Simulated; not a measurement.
# Formation energy of O_i in Al₂O₃

An O interstitial, placed in a void with 8 neighbours (O_i) in Al₂O₃ (R3̄c), in a supercell of 80 atoms, by r²SCAN, at geometries from PBEsol. Formation energies are given with chemical potentials of the pure elements. For O this is the O-rich limit, where the defect costs the least; under Al-rich conditions every energy is 5.50 eV higher. Each straight piece belongs to one charge state, whose charge is the slope; dots mark the transition levels.

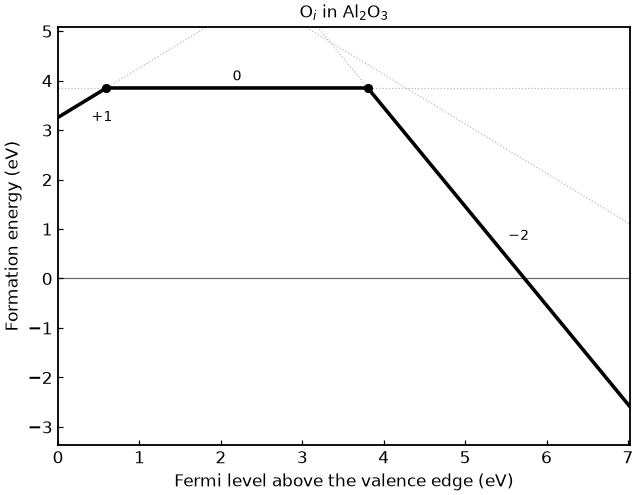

From the valence edge to the conduction edge the lowest charge state goes +1 → 0 → −2. The transition levels are ε(+1/0) = 0.59 eV and ε(0/−2) = 3.80 eV, counted from the valence edge. −1 is never the lowest state: the defect goes from 0 straight to −2, which is called negative-U behaviour. The formation energy is negative above about 5.7 eV; the crystal would take up the defect until the Fermi level leaves that range.

Charge states from +1 to −2 were run. Only this site was run; in some charge states another one may be lower. Charged states carry corrections for the periodic images and the potential's zero, of up to 1.12 eV. The gap is 7.03 eV in r²SCAN, as a rule still less than the measured one.

Values given without a source come from calculations.

Measured cost of this study's runs, whether or not they are used above, all on 8 threads of Arm Neoverse V2, shared host:

| run | level | formula | atoms | charge | k-mesh | cutoff | wall time |
| --- | --- | --- | --- | --- | --- | --- | --- |
| SCF | r2SCAN | Al32O49 | 81 | -2 | 1×1×1 | 500 eV | 13 s |
| SCF | r2SCAN, spin-polarised | Al32O49 | 81 | -2 | 1×1×1 | 500 eV | 34 s |
| SCF | r2SCAN, spin-polarised | Al32O49 | 81 | -1 | 1×1×1 | 500 eV | 34 s |
| SCF | r2SCAN | Al32O49 | 81 | 0 | 1×1×1 | 500 eV | 14 s |
| SCF | r2SCAN, spin-polarised | Al32O49 | 81 | 0 | 1×1×1 | 500 eV | 34 s |
| SCF | r2SCAN, spin-polarised | Al32O49 | 81 | +1 | 1×1×1 | 500 eV | 36 s |
| SCF | r2SCAN | Al2O3 | 80 | 0 | 1×1×1 | 500 eV | 13 s |
| SCF and bands | r2SCAN | Al2O3 | 10 | 0 | 7×7×7 | 500 eV | 5 s |
| place-levels (post-processing) | r2SCAN | Al32O49 | 81 | 0 | – | – | 0.35 s |

Each time is that of one step. Some steps read the files of earlier runs, which need not all be listed here.
